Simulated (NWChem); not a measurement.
**triplet AlCl at 5 levels**

We compute a comparison of 5 runs (UCAM-B3LYP/aug-cc-pVTZ, UB3LYP/aug-cc-pVTZ, UBHLYP/aug-cc-pVTZ, UM06-2X/aug-cc-pVTZ, UPBE0/aug-cc-pVTZ) of triplet AlCl. 

The calculation is run with NWChem 7.3.0.

**What is known from experiment.**

For the free AlCl molecule, ultraviolet absorption in laser-ablated gas cooled by helium puts the A¹Π(v′=0) ← X¹Σ⁺(v=0) Q branch of Al³⁵Cl, a peak of overlapping lines, at 38237.4877 ± 0.0005 cm⁻¹ [1]. Laser-induced fluorescence in a cryogenic buffer-gas beam used the same Q transitions, at a nominal wavelength of 261.5 nm [2]. A Dunham fit to the absorption data, which cover only the 0–0 and 1–1 bands, gives a minimum-to-minimum energy Tₑ of 38253.22 ± 0.02 cm⁻¹ [1]. The Q-branch peak lies about 16 cm⁻¹ below this, chiefly because the zero-point energy is smaller in the A state.

For the A state, the fit gives harmonic frequencies ωₑ of 452.54 ± 0.05 cm⁻¹ (Al³⁵Cl) and 447.19 ± 0.05 cm⁻¹ (Al³⁷Cl) [1]; anharmonicity puts the fundamentals about 11 cm⁻¹ lower. The rotational constants Bₑ are 0.24535 ± 0.00002 and 0.23958 ± 0.00002 cm⁻¹, respectively [1]. The equilibrium bond length is reported as 2.1220 Å [1], but Bₑ implies a bond about 0.002 Å longer, so the third decimal is doubtful.

For the a³Π₁ state, two experimental Tₑ values quoted from earlier work are 24593.84 and 24855.46 cm⁻¹ [1]. Their difference is close to the zero-point energy of the triplet state, so the higher value may refer to its v=0 level, counted from the ground-state minimum, rather than to its own minimum. The same two experiments give a³Π₁–a³Π₀ splittings of 65.84 and 62.36 cm⁻¹, and a³Π₂–a³Π₁ splittings of 64.16 and 64.29 cm⁻¹ [1]; the spread is thus much larger for the lower interval.

Sources

[1] "Spectroscopy on the $A^1\Pi \leftarrow X^1\Sigma^+$ Transition of Buffer-Gas Cooled AlCl" (2021, arXiv:2105.01211)
[2] "Low Duty Cycle Pulsed UV Technique for Spectroscopy of Aluminum Monochloride" (2024, arXiv:2406.03483)

This is context; the session makes no direct comparison.

## 1. Starting point

AlCl has 2 atoms, charge 0, and is taken as a triplet. SMILES of the parent species: `[Al][Cl]`. The bond length is the one measured for the parent species. That shape belongs to the parent species and isn't relaxed for this state.

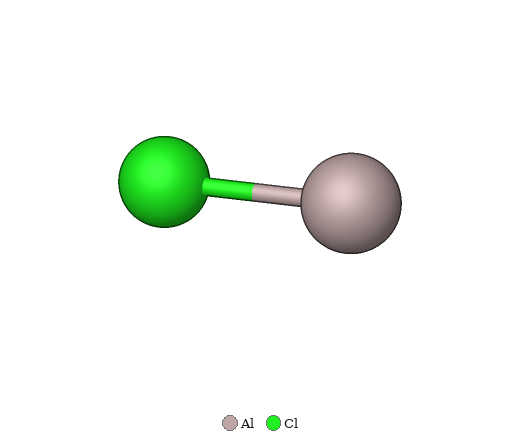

Viewed from a chosen angle; aluminium light grey, chlorine green.

## 2. A single-point energy at UCAM-B3LYP/aug-cc-pVTZ (run 1)

File struct.nw:

```
start struct
memory total 2200 mb
geometry units angstrom noautosym nocenter noautoz
Al    0.000000    0.000000    0.000000
Cl    0.000000    0.000000    2.130113
end
basis "ao basis" spherical bse
* library aug-cc-pVTZ
end
dft
xc xcamb88 1.00 lyp 0.81 vwn_5 0.19 hfexch 1.00
cam 0.33 cam_alpha 0.19 cam_beta 0.46
mult 3
grid fine
convergence energy 1e-08
direct
maxiter 100
mulliken
print low
end
task dft energy
```

Run with:

```console
nwchem struct.nw > struct.out
```

What it wrote:

```text
[...]
 d= 0,ls=0.0,diis     1   -702.5462391335 -7.57D+02  6.22D-03  1.15D-01    11.7
[...]
 d= 0,ls=0.0,diis    11   -702.6194379536 -2.77D-09  2.84D-07  2.06D-10   115.7
[...]
         Total DFT energy =     -702.619437953613
      One electron energy =    -1081.441850438772
           Coulomb energy =      370.798971020226
    Exchange-Corr. energy =      -46.878890960123
 Nuclear repulsion energy =       54.902332425056
[...]
      Total Density - Mulliken Population Analysis
     ---------------------------------------------
    Atom       Charge   Shell Charges
 -----------   ------   -------------------------------------------------------
    1 Al  13    12.81   2.00  1.89  0.23  0.73  0.36 -0.00  5.25  0.79  0.92  0.49  0.01  0.07  0.05  0.00  0.03 -0.01
    2 Cl  17    17.19   2.00  1.82  0.25  1.18  0.65 -0.03  5.80  1.17  2.80  1.47  0.02  0.01  0.02  0.02  0.00  0.00
[...]
      <S2> =      2.0019 (Exact =     2.0000)
[...]
```

Run time: 1.9 min. Hardware: 1 thread of AMD EPYC 7R32 (Zen 2), shared host; peak memory 0.11 GiB.

## 3. The energy at UB3LYP/aug-cc-pVTZ (run 2)

File nw.nw:

```
start nw
title "AlCl"
memory stack 880 mb heap 220 mb global 1100 mb

geometry noautosym nocenter noautoz
   Al    0.000000    0.000000    0.000000
   Cl    0.000000    0.000000    2.130113
end

basis "ao basis" spherical bse
   * library aug-cc-pVTZ
end

dft
   xc b3lyp
   mult 3
   grid fine
   convergence energy 1e-08
   maxiter 100
   mulliken
   print medium
end

task dft energy
```

Run with:

```console
nwchem nw.nw > nw.out
```

What it wrote:

```text
[...]
          Wavefunction type:  spin polarized.
          No. of atoms     :     2
          No. of electrons :    30
[...]
          Charge           :     0
          Spin multiplicity:     3
[...]
          AO basis - number of functions:   100
[...]
              XC Information
              --------------
                         B3LYP Method XC Potential
                     Hartree-Fock (Exact) Exchange  0.200
                        Slater Exchange Functional  0.800 local
                    Becke 1988 Exchange Functional  0.720 non-local
              Lee-Yang-Parr Correlation Functional  0.810
                  VWN I RPA Correlation Functional  0.190 local
[...]
 d= 0,ls=0.0,diis     1   -702.5695472403 -7.57D+02  7.43D-03  1.14D-01     6.7
[...]
 d= 0,ls=0.0,diis    11   -702.6392934961 -3.76D-09  1.37D-07  3.70D-10    49.6
[...]
         Total DFT energy =     -702.639293496059
      One electron energy =    -1081.442645480934
           Coulomb energy =      370.799763096521
    Exchange-Corr. energy =      -46.898743536702
 Nuclear repulsion energy =       54.902332425056
[...]
      Total Density - Mulliken Population Analysis
     ---------------------------------------------
    Atom       Charge   Shell Charges
 -----------   ------   -------------------------------------------------------
    1 Al  13    12.80   2.00  1.89  0.23  0.74  0.36 -0.00  5.25  0.79  0.91  0.49  0.01  0.07  0.05  0.00  0.03 -0.01
    2 Cl  17    17.20   2.00  1.82  0.25  1.19  0.66 -0.03  5.80  1.16  2.81  1.47  0.02  0.01  0.02  0.02  0.00  0.00
[...]
      <S2> =      2.0016 (Exact =     2.0000)
[...]
```

Wall time 50 s (1 thread of AMD EPYC 7R32 (Zen 2), shared host); peak memory 0.12 GiB.

Runs 3 to 4 aren't shown in full; the table further down has their settings and results.

## 4. A single-point energy at UPBE0/aug-cc-pVTZ (run 5)

File run.py:

```python
from ase import Atoms
from ase.calculators.nwchem import NWChem

molecule = Atoms(['Al', 'Cl'], positions=[
    [0.000000, 0.000000, 0.000000],
    [0.000000, 0.000000, 2.130113],
])

calc = NWChem(
    label='a',
    theory='dft',
    memory='2200 mb',
    basis='aug-cc-pVTZ',
    basispar='spherical bse',
    dft={'xc': 'pbe0', 'mult': '3', 'grid': 'fine', 'convergence': 'energy 1e-08', 'iterations': '100', 'mulliken': None},
    task='energy',
)
molecule.calc = calc

print(f"energy = {molecule.get_potential_energy():.6f} eV")
```

Run with:

```console
export ASE_NWCHEM_COMMAND="nwchem PREFIX.nwi > PREFIX.nwo"
python run.py
```

What it wrote:

```text
energy = -19111.750305 eV
```

The calculator wrote a.nwi:

```
title "a"

permanent_dir a

scratch_dir a

start a

geometry units angstrom nocenter noautosym noautoz
  Al 0.0000000000000000e+00 0.0000000000000000e+00 0.0000000000000000e+00
  Cl 0.0000000000000000e+00 0.0000000000000000e+00 2.1301130000000001e+00
end

memory 2200 mb

basis spherical bse noprint
   * library aug-cc-pVTZ
end

dft
  xc pbe0
  mult 3
  grid fine
  convergence energy 1e-08
  iterations 100
  mulliken
end

task dft energy
```

a.nwo:

```text
Northwest Computational Chemistry Package (NWChem) 7.3.0
             --------------------------------------------------------

           Job information
           ---------------

    nwchem branch   = 7.3.0
    use scalapack   = T
    input           = a.nwi
    prefix          = a.
    data base       = a/a.db
    status          = startup
    nproc           =        1

           Memory information
           ------------------

    heap     =     72089598 doubles =      550.0 Mbytes
    stack    =     72089595 doubles =      550.0 Mbytes
    global   =    144179200 doubles =     1100.0 Mbytes (distinct from heap & stack)
    total    =    288358393 doubles =     2200.0 Mbytes
    verify   = yes
    hardfail = no

           Directory information
           ---------------------

  0 permanent = a
  0 scratch   = a

                                NWChem Input Module
                                -------------------

                                         a
                                         -

[... 21 lines left out ...]
            Nuclear Dipole moment (a.u.)
[... 38 lines left out ...]
  convergence criterion.
[... 16 lines left out ...]
          Convergence on density requested:  1.00D-05
[... 21 lines left out ...]
          Spatial weights used:  Erf1
[... 3 lines left out ...]
          Convergence aids based upon iterative change in
[... 76 lines left out ...]
         Total DFT energy =     -702.343875012411
[... 1 line left out ...]
           Coulomb energy =      370.791156576013
[... 1 line left out ...]
 Nuclear repulsion energy =       54.902332425056
[... 721 lines left out ...]
                     DFT Final Beta Molecular Orbital Analysis
[... 791 lines left out ...]
   alpha     91     92     93     94     95     96     97     98     99    100
    beta     91     93     92     95     94     96     97     98     99    100
 overlap   1.000  1.000  1.000  1.000  1.000  1.000  1.000  1.000  1.000  1.000

     --------------------------
     Expectation value of S2:
     --------------------------
      <S2> =      2.0018 (Exact =     2.0000)

 center of mass
 --------------
 x =   0.00000000 y =   0.00000000 z =   2.27215934

 moments of inertia (a.u.)
 ------------------
         246.778316129500           0.000000000000           0.000000000000
           0.000000000000         246.778316129500           0.000000000000
           0.000000000000           0.000000000000           0.000000000000

     Multipole analysis of the density
     ---------------------------------

     L   x y z        total         alpha         beta         nuclear
     -   - - -        -----         -----         ----         -------
     0   0 0 0     -0.000000    -16.000000    -14.000000     30.000000

     1   1 0 0     -0.000000      0.000000     -0.000000      0.000000
[... 8 lines of this table left out ...]
     2   0 0 2    -21.285397   -152.548035   -144.193135    275.455773

 Task  times  cpu:       50.1s     wall:       50.1s
 Total times  cpu:       50.2s     wall:       50.2s
```

It took 51 s on 1 thread of AMD EPYC 7R32 (Zen 2), shared host; peak memory 0.12 GiB.

## 5. Overview of the runs

```tsv
run	level	energy (Eh)	⟨S²⟩	wall time
1	UCAM-B3LYP/aug-cc-pVTZ	-702.619438	2.002	1.9 min
2	UB3LYP/aug-cc-pVTZ	-702.639293	2.002	50 s
3	UBHLYP/aug-cc-pVTZ	-702.609403	2.002	50 s
4	UM06-2X/aug-cc-pVTZ	-702.572023	2.002	59 s
5	UPBE0/aug-cc-pVTZ	-702.343875	2.002	51 s
```

## 6. What came out

```
                                 quantity          value
                      run 5: total energy  -702.34388 Eh
                     run 5: dipole moment         1.71 D
run 5: HOMO energy (highest over α and β)       -4.31 eV
                              run 5: ⟨S²⟩          2.002
```

**Reading.** Over runs 2, 3, 4, 5 the dipole moment (its size) runs from 1.70 D (UB3LYP/aug-cc-pVTZ) to 1.91 D (UBHLYP/aug-cc-pVTZ). Totals of different functionals can't be ranked against each other. All runs together took 5.5 min, the longest 1.9 min.
